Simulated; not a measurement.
## C2H7Ga: geometry relaxation (part 1 of 2)

System: C2H7Ga.
Method: RKS PBE0-D4/def2-SVP.

The input holds or restrains some coordinates. Figures and captions count atoms from 1; the log counts them from 0 in places.

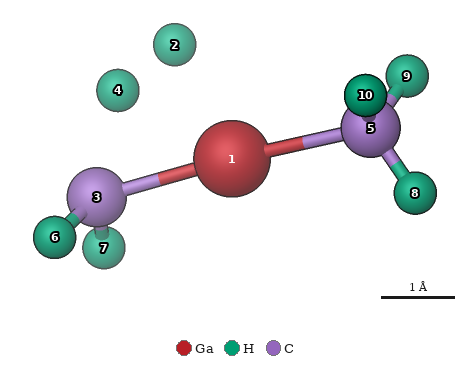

Fig. 1: The input geometry (ball-and-stick view, seen at a tilt; atoms are numbered from 1 in the order of the input). Sticks mark near contacts. Bond lengths as drawn: C–Ga 1.99 to 2.10 Å and C–H 1.09 to 1.11 Å.

**Results in brief**

| quantity | value |
| --- | --- |
| outcome | converged under the restraints of the input |
| total energy | −54544.8681 eV |
| mean-field energy | −54544.7155 eV |
| dispersion energy | −0.1526 eV |
| SCF solution under orbital rotations | stable |
| largest force (length of the vector) at the end, held atoms and coordinates included | 1.685 eV/Å |
| dipole moment | 2.51 D |
| hardware | 4 threads of Arm Neoverse V2, 23 GiB of memory available, shared host |
| wall time | 19 s (CPU time 65 s) |
| peak memory | 0.19 GiB |

**Input**
```yaml
crystal:
  periodic: [false, false, false]
  atoms:
    - {symbol: Ga, position_ang: [-0.148400, 0.070200, 0.064200]}
    - {symbol: H, position_ang: [0.816700, -0.789600, -1.804100]}
    - {symbol: C, position_ang: [-1.232500, 0.724000, -1.468600]}
    - {symbol: H, position_ang: [0.075100, -0.108200, -2.084800]}
    - {symbol: C, position_ang: [0.917500, -0.336900, 1.821700]}
    - {symbol: H, position_ang: [-1.747200, 1.692700, -1.381700]}
    - {symbol: H, position_ang: [-2.043800, -0.021900, -1.572600]}
    - {symbol: H, position_ang: [0.248300, -0.563600, 2.657700]}
    - {symbol: H, position_ang: [1.582600, -1.192200, 1.666000]}
    - {symbol: H, position_ang: [1.531600, 0.525400, 2.102300]}
basis:
  gaussian: {orbitals: def2-SVP}
hamiltonian: {xc: pbe0, dispersion: d4}
relax: {f_tol: 0.04, max_steps: 150, escape_saddle: false, constraints: [{distance: [1, 3]}, {distance: [0, 1]}, {distance: [2, 3]}]}
```

Command:
```bash
dft run in.yaml --threads 4 --pin off --events-out ev --progress --plain --max-ram 9574MiB
```

**Log**
```
Functional definition: PBE0
  name "PBE0"
  cite "Adamo & Barone, J. Chem. Phys. 110, 6158 (1999) doi:10.1063/1.478522"
  cite "Perdew, Burke & Ernzerhof, Phys. Rev. Lett. 77, 3865 (1996) doi:10.1103/PhysRevLett.77.3865"
  parent pbe
  parameter a = 0.25
  parameter kappa = 0.804
  parameter beta = 0.06672455060314922
  exchange = (1 - a)*pbe_x(kappa = kappa, mu = beta*pi^2/3) + a*exact_x
  correlation = pbe_c(beta = beta)
1047 factors; integrals over basis functions are off by at most 3.3e-4 eV
mean field evaluation 1: about -54533.1464 eV, gradient 6.6e1 eV
mean field evaluation 2: about -54508.9227 eV, gradient 9.8e1 eV
mean field evaluation 4: about -54543.8866 eV, gradient 9.0e0 eV
mean field evaluation 8: about -54544.1057 eV, gradient 2.0e-1 eV
mean field evaluation 16: about -54544.1058 eV, gradient 5.0e-5 eV
mean field -54544.10584916 eV, -2004.4589186337 hartree, gradient 5.0e-5 eV, S^2 0.000000; 0 other end points of the search recorded, 0 dependent functions left out
the calculation of the forces begins
reference -54544.10587783 eV, -2004.4589196874 hartree; 25, 25 occupied and 70, 70 virtual orbitals, 1047 factors
relax step   1: F+E_penalty+E_count = -54544.25389735 eV  Δ(F+E_penalty+E_count) = +0.000e0 eV  max|allowed force component| = 1.166e0 eV/Å  Δτ_max = 0.0000 Å  (28 SCF iters, accepted)
  distance H 1 - H 3 held at 1.045499 Å   reaction = +8.7031e-1 eV/Å
  distance Ga 0 - H 1 held at 2.271832 Å   reaction = +3.5708e-1 eV/Å
  distance C 2 - H 3 held at 1.667956 Å   reaction = +8.0717e-1 eV/Å
these checks for a lower state are left out or cut short: starts, cluster_reference, orbital_swaps, neighbouring_geometries, increment
1047 factors; integrals over basis functions are off by at most 5.4e-4 eV
mean field -54544.41092724 eV, -2004.4701300464 hartree, gradient 1.1e-5 eV, S^2 0.000000; 0 other end points of the search recorded, 0 dependent functions left out
[... from here on the field's lines of each further geometry are left out, up to the last ...]
relax step   2: F+E_penalty+E_count = -54544.56008430 eV  Δ(F+E_penalty+E_count) = -3.062e-1 eV  max|allowed force component| = 8.326e-1 eV/Å  Δτ_max = 0.2019 Å  (31 SCF iters, accepted)
relax step   3: F+E_penalty+E_count = -54544.72276970 eV  Δ(F+E_penalty+E_count) = -1.627e-1 eV  max|allowed force component| = 1.152e0 eV/Å  Δτ_max = 0.1983 Å  (31 SCF iters, accepted)
relax step   4: F+E_penalty+E_count = -54544.78602384 eV  Δ(F+E_penalty+E_count) = -6.325e-2 eV  max|allowed force component| = 9.658e-1 eV/Å  Δτ_max = 0.1949 Å  (30 SCF iters, accepted)
relax step   5: F+E_penalty+E_count = -54544.82731657 eV  Δ(F+E_penalty+E_count) = -4.129e-2 eV  max|allowed force component| = 5.540e-1 eV/Å  Δτ_max = 0.2002 Å  (30 SCF iters, accepted)
relax step   6: F+E_penalty+E_count = -54544.84926716 eV  Δ(F+E_penalty+E_count) = -2.195e-2 eV  max|allowed force component| = 2.537e-1 eV/Å  Δτ_max = 0.0482 Å  (27 SCF iters, accepted)
relax step   7: F+E_penalty+E_count = -54544.85558791 eV  Δ(F+E_penalty+E_count) = -6.321e-3 eV  max|allowed force component| = 6.232e-2 eV/Å  Δτ_max = 0.0943 Å  (26 SCF iters, accepted)
relax step   8: F+E_penalty+E_count = -54544.85580275 eV  Δ(F+E_penalty+E_count) = -2.148e-4 eV  max|allowed force component| = 1.019e-1 eV/Å  Δτ_max = 0.0408 Å  (27 SCF iters, accepted)
relax step   9: F+E_penalty+E_count = -54544.85835984 eV  Δ(F+E_penalty+E_count) = -2.557e-3 eV  max|allowed force component| = 1.888e-2 eV/Å  Δτ_max = 0.0614 Å  (26 SCF iters, accepted)
relax step  10: F+E_penalty+E_count = -54544.85396168 eV  Δ(F+E_penalty+E_count) = +4.398e-3 eV  max|allowed force component| = 3.411e-1 eV/Å  Δτ_max = 0.1508 Å  (29 SCF iters, rejected (line search))
relax step  11: F+E_penalty+E_count = -54544.85954805 eV  Δ(F+E_penalty+E_count) = -1.188e-3 eV  max|allowed force component| = 2.454e-2 eV/Å  Δτ_max = 0.0524 Å  (26 SCF iters, accepted)
relax step  12: F+E_penalty+E_count = -54544.86030829 eV  Δ(F+E_penalty+E_count) = -7.602e-4 eV  max|allowed force component| = 1.546e-1 eV/Å  Δτ_max = 0.0976 Å  (26 SCF iters, accepted)
relax step  13: F+E_penalty+E_count = -54544.86042356 eV  Δ(F+E_penalty+E_count) = -1.153e-4 eV  max|allowed force component| = 1.043e-1 eV/Å  Δτ_max = 0.0436 Å  (27 SCF iters, accepted)
relax step  14: F+E_penalty+E_count = -54544.86399293 eV  Δ(F+E_penalty+E_count) = -3.569e-3 eV  max|allowed force component| = 5.630e-2 eV/Å  Δτ_max = 0.0746 Å  (26 SCF iters, accepted)
relax step  15: F+E_penalty+E_count = -54544.86425040 eV  Δ(F+E_penalty+E_count) = -2.575e-4 eV  max|allowed force component| = 1.432e-1 eV/Å  Δτ_max = 0.0544 Å  (26 SCF iters, accepted)
relax step  16: F+E_penalty+E_count = -54544.86689581 eV  Δ(F+E_penalty+E_count) = -2.645e-3 eV  max|allowed force component| = 3.870e-2 eV/Å  Δτ_max = 0.0505 Å  (27 SCF iters, accepted)
relax step  17: F+E_penalty+E_count = -54544.86701286 eV  Δ(F+E_penalty+E_count) = -1.171e-4 eV  max|allowed force component| = 1.334e-1 eV/Å  Δτ_max = 0.0816 Å  (26 SCF iters, accepted)
the calculation of the forces begins
reference -54544.71546885 eV, -2004.4813217444 hartree; 25, 25 occupied and 70, 70 virtual orbitals, 1047 factors
relax step  18: F+E_penalty+E_count = -54544.86803650 eV  Δ(F+E_penalty+E_count) = -1.024e-3 eV  max|allowed force component| = 2.887e-2 eV/Å  Δτ_max = 0.0069 Å  (25 SCF iters, accepted)
  distance H 1 - H 3 held at 1.045499 Å   reaction = +1.3507e0 eV/Å
  distance Ga 0 - H 1 held at 2.271832 Å   reaction = +5.2379e-1 eV/Å
  distance C 2 - H 3 held at 1.667956 Å   reaction = -2.8530e-1 eV/Å
1047 factors; integrals over basis functions are off by at most 5.1e-4 eV
mean field evaluation 128: about -54544.7154 eV, gradient 4.6e-4 eV
```

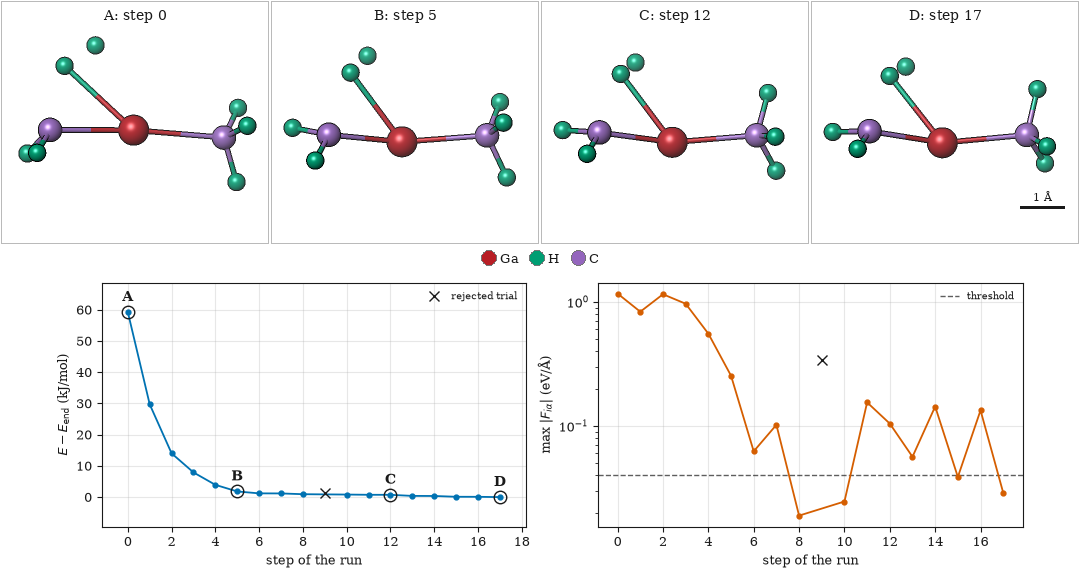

Fig. 2: Frames of the restrained relaxation (ball-and-stick view, seen at a tilt) above the curves, on which the letters mark them (the first geometry is step 0 here and step 1 in the log).

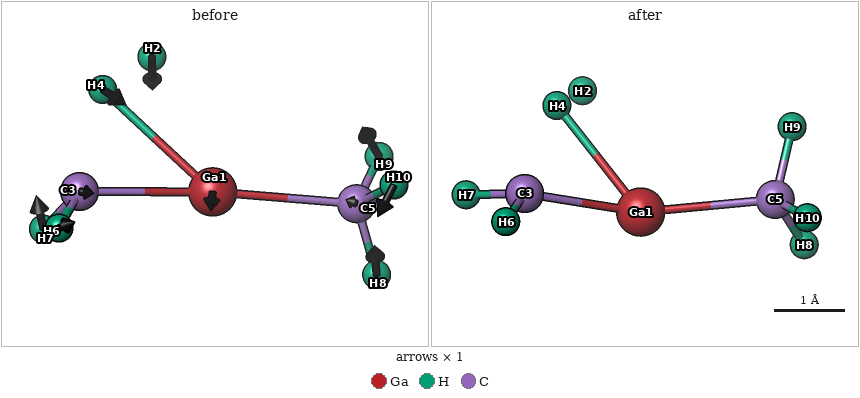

Fig. 3: Before (left) and after (right) the restrained relaxation, at one scale (ball-and-stick view, seen at a tilt). The black arrows give the displacements, at true length. Over 17 geometry steps the energy falls by 59.3 kJ/mol. The largest force component left free by the constraints goes from 1.2 to 0.029 eV/Å. The line search rejected the trial step at point 9 (counted from 0) and went back. The atom that moves furthest after the best rigid fit is H9 (0.79 Å). Largest moves by element: H 0.79 Å, Ga 0.31 Å, C 0.24 Å. Distances before and after: Ga1–H4 2.168 → 1.962 Å, Ga1–C5 2.095 → 1.945 Å, Ga1–C3 1.988 → 1.847 Å, C3–H7 1.107 → 1.098 Å. Among the angles that change: H4–Ga1–C5 139.7° → 122.1°, C3–Ga1–C5 171.1° → 154.9°, Ga1–C3–H7 104.5° → 115.4°. (Atoms are counted from 1 in the order of the input.)

```
mean field -54544.71544028 eV, -2004.4813206941 hartree, gradient 1.5e-5 eV, S^2 0.000000; 1 other end points of the search recorded, 0 dependent functions left out
the calculation of the forces begins
reference -54544.71546885 eV, -2004.4813217444 hartree; 25, 25 occupied and 70, 70 virtual orbitals, 1047 factors
Total energy: -54544.86806507 eV, -2004.4869295520 hartree
Atom 0 at    -0.408396    -0.020611     0.212120 Å, force     0.190672    -0.304272    -0.364595 eV/Å
Atom 1 at     0.371074    -1.301735    -1.494446 Å, force    -0.567823     1.576290     0.182705 eV/Å
Atom 2 at    -1.107733     0.797289    -1.288436 Å, force    -0.204329     0.196528     0.044161 eV/Å
Atom 3 at     0.078974    -0.312533    -1.665396 Å, force     0.582169    -1.463530     0.153033 eV/Å
Atom 4 at     0.871674    -0.250388     1.658771 Å, force     0.005868    -0.001668     0.000796 eV/Å
Atom 5 at    -1.493106     1.828665    -1.268464 Å, force    -0.000568    -0.007478     0.000957 eV/Å
Atom 6 at    -1.691660     0.145528    -1.952021 Å, force     0.002830     0.003210    -0.001831 eV/Å
Atom 7 at     0.519621    -0.999344     2.382950 Å, force     0.013827     0.015987    -0.018450 eV/Å
Atom 8 at     1.827486    -0.591680     1.231666 Å, force    -0.016597     0.008887     0.013842 eV/Å
Atom 9 at     1.031965     0.704709     2.183357 Å, force    -0.006050    -0.023956    -0.010618 eV/Å
Dipole moment:     0.085597     0.047584     0.513086 e Å
```

**Trajectory as extended XYZ (Å, eV, eV/Å), 18 frames, from step=1 to step=18**
```
10
Properties=species:S:1:pos:R:3:forces:R:3 step=1 energy=-54544.25390
Ga   -0.1484    0.0702    0.0642   -0.0127  -0.2525  -0.3472
H     0.8167   -0.7896   -1.8041   -0.7988   0.4523   0.1370
C    -1.2325    0.7240   -1.4686    0.9491  -0.4715   0.6873
H     0.0751   -0.1082   -2.0848    0.1324  -0.0797   0.9525
C     0.9175   -0.3369    1.8217   -0.3325   0.3855  -1.1658
H    -1.7472    1.6927   -1.3817    0.0613   0.2903   0.1398
H    -2.0438   -0.0219   -1.5726    0.1662  -0.3755  -0.2200
H     0.2483   -0.5636    2.6577   -0.3400  -0.0080  -0.0138
H     1.5826   -1.1922    1.6660    0.0711  -0.1604  -0.1607
H     1.5316    0.5254    2.1023    0.1038   0.2195  -0.0092
10
Properties=species:S:1:pos:R:3:forces:R:3 step=2 energy=-54544.56008
Ga   -0.1827    0.0424    0.0793   -0.1849  -0.0406  -0.3696
H     0.7808   -0.8926   -1.7534   -0.9175   0.9268   0.3729
C    -1.2186    0.7516   -1.3990    0.0849  -0.6271   0.7763
H     0.1398   -0.0790   -1.8958    0.3597  -0.6517   0.0931
C     0.9142   -0.3093    1.7398   -0.2451   0.1933  -0.6472
H    -1.7759    1.7074   -1.2773    0.2380  -0.2096   0.0559
H    -1.9585   -0.0574   -1.6702    0.7063   0.3636  -0.1232
H     0.2034   -0.5335    2.5510   -0.0150   0.0071  -0.0479
H     1.5664   -1.1807    1.5861   -0.0111  -0.0103  -0.0505
H     1.5310    0.5510    2.0396   -0.0154   0.0486  -0.0598
10
Properties=species:S:1:pos:R:3:forces:R:3 step=3 energy=-54544.72277
Ga   -0.2627    0.0230    0.1332    0.3736  -0.2967  -0.2150
H     0.7198   -0.9435   -1.6728   -0.9894   1.1553   0.0872
C    -1.1798    0.7597   -1.2860   -1.3181  -0.6220  -0.6991
H     0.1486   -0.0838   -1.8390    0.7946  -1.0657   0.3856
C     0.8935   -0.2872    1.6702   -0.0599  -0.0042   0.1120
H    -1.7752    1.6960   -1.1759    0.2027  -0.3627  -0.0444
H    -1.8070   -0.0668   -1.7979    0.9558   1.1517   0.4976
H     0.2045   -0.5171    2.5023    0.1590  -0.0029   0.0146
H     1.5466   -1.1590    1.5085   -0.0552   0.0534  -0.0442
H     1.5116    0.5786    1.9576   -0.0629  -0.0061  -0.0942
```
